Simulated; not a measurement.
# TiAl: energies, forces and stress near the listed structure

How do energy, forces, pressure and gap of TiAl change under moves of single atoms, further strains and shifts, swapped elements? Each case is one self-consistent run.

Method: DFT PBE, scalar-relativistic, plane waves, PAW.

1 further run of the same task is left out (set aside as unsound or not needed).

### Step 1. The starting structure

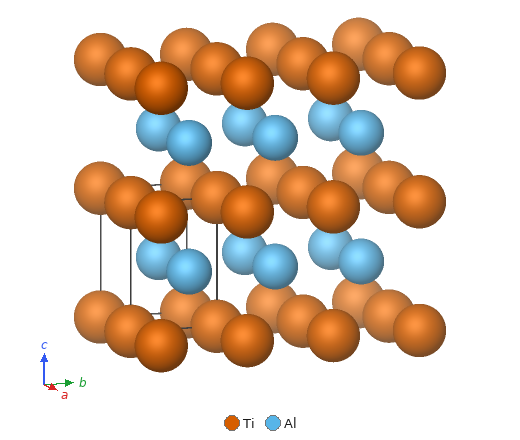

Start, viewed slightly off an axis; titanium orange, aluminium blue. 2×3×2 cells are drawn. Atoms on the faces are drawn again on the opposite ones.

Coordinates:

```cif
data_structure
_symmetry_space_group_name_H-M 'P 1'
_symmetry_Int_Tables_number 1
_cell_length_a 2.8373
_cell_length_b 2.8373
_cell_length_c 4.0591
_cell_angle_alpha 90.000
_cell_angle_beta 90.000
_cell_angle_gamma 90.000
_cell_volume 32.68
loop_
_atom_site_label
_atom_site_type_symbol
_atom_site_fract_x
_atom_site_fract_y
_atom_site_fract_z
_atom_site_occupancy
Ti1 Ti 0.00000 0.00000 0.00000 1
Al1 Al 0.50000 0.50000 0.50000 1
```

The structure comes from the Crystallography Open Database.

### Step 2. One element swapped, cell strained: Ti → Co, first probe

What differs from the listed cell: Co takes all sites of Ti, and lengths are scaled by 0.927 as a first guess of the size; strain xx, yy, zz, yz, xz, xy = +0.8, +0.8, +0.8, +0.0, +0.0, +0.0 %.

File input.yaml:

```yaml
crystal:
  lattice:
    - [2.6528948865, 0.0, 0.0]
    - [0.0, 2.6528948865, 0.0]
    - [0.0, 0.0, 3.7952862348]
  atoms:
    - { symbol: Co, position: [0.0, 0.0, 0.0], spin: 3.0 }
    - { symbol: Al, position: [0.5, 0.5, 0.5] }
basis:
  ecutwfc: 420
kpoints:
  mp_grid: { grid: [6, 6, 6] }
hamiltonian:
  xc: pbe
scf:
  occupations: { method: gaussian, width: 0.1 }
  lower_state_search: "off"
output:
  forces: true
  stress: true
  eigenvalues: true
  populations: true
magnetization:
  spin_polarized: true
```

Started as:

```sh
> dft run input.yaml --threads 1 --pin off --max-ram 1331MiB --backend cpu --events-out ev --progress --plain --runs-dir out
```

Output, shortened:

```text
[...]
SCF converged after 22 iterations
Magnetization: 0.3504 μB (10.1752 up, 9.8248 down)
Absolute magnetization: 0.4307 μB (∫|ρ↑−ρ↓|, with the PAW one-centre terms)
Spin contamination: 0.0047 ħ² per cell (⟨S²⟩ above its minimum at these occupations)
Per-site moments (μB) at R_I (Å): [(0.38742916690852836, 1.09431914068125), (-0.01903671375400467, 1.09431914068125)]
Free energy (F): -5664.218261 eV
[...]
E sigma→0 (E₀):  -5664.213928 eV
Entropy (-TS):   -0.008666 eV (-4.333 meV/atom)
Fermi energy:    11.994162 eV
[...]
--- Forces (eV/Å), atoms counted from 1 ---
  atom   1  Co     0.00000000     0.00000000     0.00000000
  atom   2  Al     0.00000000     0.00000000     0.00000000
[...]
--- Stress (GPa, compression-positive) ---
       -6.752775       0.000000       0.000000
        0.000000      -6.752775       0.000000
        0.000000       0.000000     -26.929924
  P = ⅓ Tr σ = -13.4785 GPa (-134.785 kbar)
--- Band table (eV; the first three rows and the last of 80) ---
  k-point 0 ↑: bands = ["-82.5811", "-45.8978", "-45.8978", "-45.7326", "1.8764", "9.2137", "9.7476", "11.4534", "11.4534", "11.4623", "11.6745", "16.1045", "21.4204", "21.7380", "21.7380", "27.6231"]
[...]
--- Löwdin populations: 2 sites ---
  site symbol       q [e]    m [muB]
     0     Co     16.5673     0.3902
     1     Al      3.2680    -0.0349
  spilling = 0.008234 (of n_electrons = 20.000000)
```

It took 11 s on 1 thread of an x86-64 CPU, shared host; peak memory 0.31 GiB.

By site:

| atom | moment in the atom's sphere (μB) | Löwdin electrons |
| --- | --- | --- |
| Co1 | 0.39 | 16.57 |
| Al2 | -0.02 | 3.27 |

The Löwdin counts miss 0.16 of the 20 electrons, which the atomic orbitals do not span, so they are no charges.

### Step 3. One element swapped, cell strained: Ti → Co

File input.yaml:

```yaml
crystal:
  lattice:
    - [2.6528948865, 0.0, 0.0]
    - [0.0, 2.6528948865, 0.0]
    - [0.0, 0.0, 3.7952862348]
  atoms:
    - { symbol: Co, position: [0.0, 0.0, 0.0], spin: 0.43 }
    - { symbol: Al, position: [0.5, 0.5, 0.5] }
basis:
  ecutwfc: 420
kpoints:
  mp_grid: { grid: [16, 16, 12] }
hamiltonian:
  xc: pbe
scf:
  occupations: { method: gaussian, width: 0.1 }
output:
  forces: true
  stress: true
  eigenvalues: true
  populations: true
magnetization:
  spin_polarized: true
```

Started as:

```sh
> dft run input.yaml --threads 1 --pin off --max-ram 1331MiB --backend cpu --events-out ev --progress --plain --runs-dir out
```

Output, shortened:

```text
Warning: RAYON_NUM_THREADS=1 ignored (pool sized by the plan → 1); use --threads N
[...]
Pseudopotentials: kind: paw
Pseudopotential: Co, paw, valence charge 17, recommended cutoff 420 eV (normal), Co.paw
Pseudopotential: Al, paw, valence charge 3, recommended cutoff 420 eV (normal), Al.paw
Functional definition: PBE
[...]
Crystal: 2 atoms, lattice volume = 26.711 Å³
Basis set: ecut = 420 eV, 521 PW (Γ), exchange–correlation on 36×36×54 points (8 copies of the dense FFT grid, shifted against one another)
Bands: 15, of which v1, the nominal top of the filled ones, is band 10 counted from 1 (9 counted from 0)
Symmetry: 16 space group operations
Space group: P4/mmm (ITA 123), of the structure as read, at distance tolerance 3.0e-5 Å
Magnetic group: BNS 123.339 (UNI 999), of the structure as read, at distance tolerance 3.0e-5 Å
k-points: 315 of 3072
[...]
Starting moments: Σ|m| = 0.43 μB on 1 of 2 sites
[...]
Per-site moments (μB) at R_I (Å): [(0.49002136058191026, 1.09431914068125), (-0.019617420466981367, 1.09431914068125)]
Free energy (F): -5664.213525 eV
[...]
E sigma→0 (E₀):  -5664.208163 eV
Entropy (-TS):   -0.010723 eV (-5.361 meV/atom)
Fermi energy:    12.013326 eV
[...]
--- Forces (eV/Å), atoms counted from 1 ---
  atom   1  Co    -0.00000000     0.00000000     0.00000000
  atom   2  Al     0.00000000     0.00000000     0.00000000
[...]
--- Stress (GPa, compression-positive) ---
       -6.726635       0.000000       0.000000
        0.000000      -6.726635       0.000000
        0.000000       0.000000     -26.337505
  P = ⅓ Tr σ = -13.2636 GPa (-132.636 kbar)
--- Band table (eV; the first three rows and the last of 630) ---
  k-point 0 ↑: bands = ["-82.6589", "-45.9672", "-45.9672", "-45.8231", "1.8773", "9.1634", "9.6764", "11.3819", "11.3819", "11.4607", "11.6366", "16.0723", "21.4237", "21.7413", "21.7413"]
[...]
--- Löwdin populations: 2 sites ---
  site symbol       q [e]    m [muB]
     0     Co     16.5577     0.4892
     1     Al      3.2787    -0.0319
  spilling = 0.008179 (of n_electrons = 20.000000)
```

It took 57 s on 1 thread of an x86-64 CPU, shared host; peak memory 0.49 GiB.

Per atom:

| atom | moment in the atom's sphere (μB) | Löwdin electrons |
| --- | --- | --- |
| Co1 | 0.49 | 16.56 |
| Al2 | -0.02 | 3.28 |

The Löwdin counts miss 0.16 of the 20 electrons, which the atomic orbitals do not span, so they are no charges.

### Step 4. One atom moved

Against the listed cell: atom 1 (Ti) moved by 0.09 Å.

File input.yaml:

```yaml
crystal:
  lattice:
    - [2.8373, 0.0, 0.0]
    - [0.0, 2.8373, 0.0]
    - [0.0, 0.0, 4.0591]
  atoms:
    - { symbol: Ti, position: [0.0317202975, 0.0, 0.0] }
    - { symbol: Al, position: [0.5, 0.5, 0.5] }
basis:
  ecutwfc: 420
kpoints:
  mp_grid: { grid: [14, 14, 10] }
hamiltonian:
  xc: pbe
scf:
  occupations: { method: gaussian, width: 0.1 }
output:
  forces: true
  stress: true
  eigenvalues: true
  populations: true
  write_density: true
  write_potential: true
  elf: true
  volumetric_format: npy
```

Started as:

```sh
> dft run input.yaml --threads 1 --pin off --max-ram 1331MiB --backend cpu --events-out ev --progress --plain --runs-dir out
```

Output, shortened:

```text
Warning: RAYON_NUM_THREADS=1 ignored (pool sized by the plan → 1); use --threads N
[...]
[... 1 set-up line as earlier in the session ...]
Pseudopotential: Ti, paw, valence charge 12, recommended cutoff 420 eV (normal), Ti.paw
[... 2 set-up lines as earlier in the session ...]
[...]
Crystal: 2 atoms, lattice volume = 32.677 Å³
Basis set: ecut = 420 eV, 657 PW (Γ), exchange–correlation on 40×40×60 points (8 copies of the dense FFT grid, shifted against one another)
Bands: 12, of which v1, the nominal top of the filled ones, is band 8 counted from 1 (7 counted from 0)
Symmetry: 4 space group operations
Space group: Pmm2 (ITA 25), of the structure as read, at distance tolerance 3.2e-5 Å
k-points: 384 of 1960 (time reversal used)
[...]
SCF converged after 6 iterations
Free energy (F): -3037.965358 eV
[...]
E sigma→0 (E₀):  -3037.960934 eV
Entropy (-TS):   -0.008848 eV (-4.424 meV/atom)
Fermi energy:    10.896572 eV
[...]
--- Forces (eV/Å), atoms counted from 1 ---
  atom   1  Ti    -0.39052109     0.00000000     0.00000000
  atom   2  Al     0.39051721     0.00000000     0.00000000
[...]
--- Stress (GPa, compression-positive) ---
       -0.997319       0.000000       0.000000
        0.000000      -0.869446       0.000000
        0.000000       0.000000       0.284950
  P = ⅓ Tr σ = -0.5273 GPa (-5.273 kbar)
--- Band table (eV; the first three rows and the last of 384) ---
  k-point 0: bands = ["-45.7269", "-22.1269", "-21.7018", "-21.7017", "1.8909", "9.0557", "10.0508", "10.5895", "13.0100", "13.0214", "14.1381", "17.0691"]
[...]
--- Löwdin populations: 2 sites ---
  site symbol       q [e]
     0     Ti     11.4768
     1     Al      3.4389
  spilling = 0.005618 (of n_electrons = 15.000000)
```

Run time: 35 s. Hardware: 1 thread of an x86-64 CPU, shared host; peak memory 0.48 GiB.

By site:

| atom | Löwdin electrons |
| --- | --- |
| Ti1 | 11.48 |
| Al2 | 3.44 |

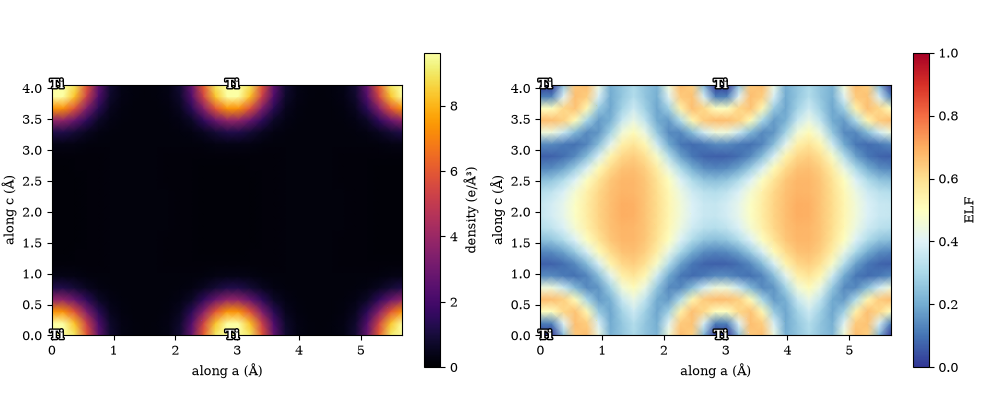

Density (left) and ELF (right) in a lattice plane of the grid's cell (edges 2.84 and 4.06 Å, at 0.000 of the third edge), which holds Ti. Only atoms in the plane are labelled. Both are smooth fields of the valence electrons: close to the nuclei they are not physical.

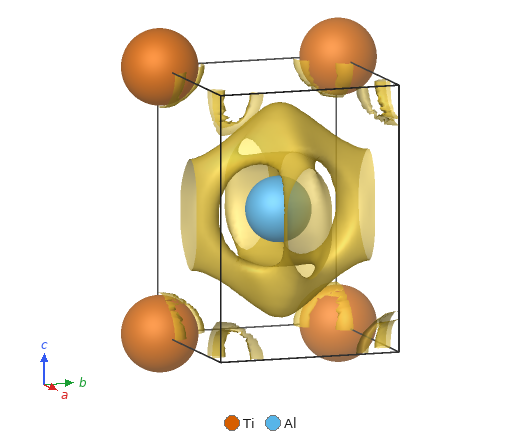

Surface of ELF = 0.64, drawn in one cell.

Outside the cores ELF peaks at 0.77 beside Al, off the lines to its neighbours, 1.1 Å from Al; 0.70 on the Al–Al line, 1.4 Å from Al.

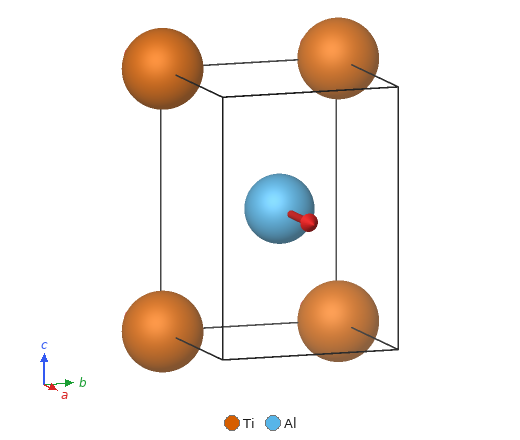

The distorted cell with the forces as red arrows; the longest stands for 0.39 eV/Å.

### Step 5. A change within a subgroup

What differs from the listed cell: strain xx, yy, zz, yz, xz, xy = +2.7, +2.7, -6.3, +0.0, +0.0, +0.0 %; atoms moved by 0.06 Å root mean square, at most 0.06 Å.

File input.yaml:

```yaml
crystal:
  lattice:
    - [2.915155512, 0.0, 0.0]
    - [0.0, 2.915155512, 0.0]
    - [0.0, 0.0, 3.805162704]
  atoms:
    - { symbol: Ti, position: [0.0, 0.0, 0.0147816018] }
    - { symbol: Al, position: [0.5, 0.5, 0.4852183982] }
basis:
  ecutwfc: 420
kpoints:
  mp_grid: { grid: [12, 12, 10] }
hamiltonian:
  xc: pbe
scf:
  occupations: { method: gaussian, width: 0.1 }
output:
  forces: true
  stress: true
  eigenvalues: true
```

Started as:

```sh
> dft run input.yaml --threads 1 --pin off --max-ram 1331MiB --backend cpu --events-out ev --progress --plain --runs-dir out
```

Output, shortened:

```text
Warning: RAYON_NUM_THREADS=1 ignored (pool sized by the plan → 1); use --threads N
[...]
[... 4 set-up lines as earlier in the session ...]
[...]
Crystal: 2 atoms, lattice volume = 32.337 Å³
Basis set: ecut = 420 eV, 633 PW (Γ), exchange–correlation on 40×40×54 points (8 copies of the dense FFT grid, shifted against one another)
Bands: 12, of which v1, the nominal top of the filled ones, is band 8 counted from 1 (7 counted from 0)
Symmetry: 8 space group operations
Space group: P4mm (ITA 99), of the structure as read, at distance tolerance 3.2e-5 Å
k-points: 168 of 1440 (time reversal used)
[...]
SCF iter   1: F=—  HF=-3037.900699 eV  |F-HF|=—  |Δ(HF+E_count)|=         —  Δρ=3.36e-3  dr2=6.15e-3  ethr=1.77e-3  ⟨swp⟩=5.0  Hψ=10132  notcnv=0
[...]
SCF iter   6: F=-3037.899555 eV  HF=-3037.899555 eV  |F-HF|=3.99e-9  |Δ(HF+E_count)|=   1.03e-7  Δρ=5.16e-6  dr2=3.26e-9  ethr=6.67e-10  ⟨swp⟩=4.5  Hψ=6093  notcnv=0
[...]
SCF converged after 6 iterations
Free energy (F): -3037.899555 eV
[...]
E sigma→0 (E₀):  -3037.895229 eV
Entropy (-TS):   -0.008652 eV (-4.326 meV/atom)
Fermi energy:    11.091725 eV
[...]
--- Forces (eV/Å), atoms counted from 1 ---
  atom   1  Ti    -0.00000000     0.00000000    -0.74040804
  atom   2  Al    -0.00000000     0.00000000     0.74040720
[...]
--- Stress (GPa, compression-positive) ---
       -1.253090       0.000000      -0.000000
        0.000000      -1.253090       0.000000
       -0.000000       0.000000       4.989351
  P = ⅓ Tr σ = 0.8277 GPa (8.277 kbar)
--- Band table (eV; the first three rows and the last of 168) ---
  k-point 0: bands = ["-45.5458", "-21.9248", "-21.5921", "-21.5921", "2.0493", "9.3822", "10.1554", "11.8241", "13.0418", "13.0418", "14.0240", "18.2707"]
[...]
```

Wall time 11 s (1 thread of an x86-64 CPU, shared host); peak memory 0.39 GiB.

### Step 6. Summary of results

```
step                                         case  energy (meV/atom)  pressure (GPa)  largest force (eV/Å)  gap on the mesh (eV)
   3  one element swapped, cell strained: Ti → Co                n/a           -13.3                  0.00                  0.00
   4                               one atom moved               +0.0            -0.5                  0.39                  0.00
   5                   a change within a subgroup             +32.9*             0.8                  0.74                  0.00
```

Energies are counted from step 4, with the smearing taken to zero; a star marks another k mesh, which can shift energies by itself, so starred rows don't rank against the others. Other atoms or functionals have another zero of energy (n/a). A gap of 0.00 means none on the mesh at this level.

**Reading.** Among the distorted cells of the listed formula and level the largest force, 0.74 eV/Å, comes in step 5, shared by 2 atoms. The distorted cells of the listed formula and level show no gap on the mesh.
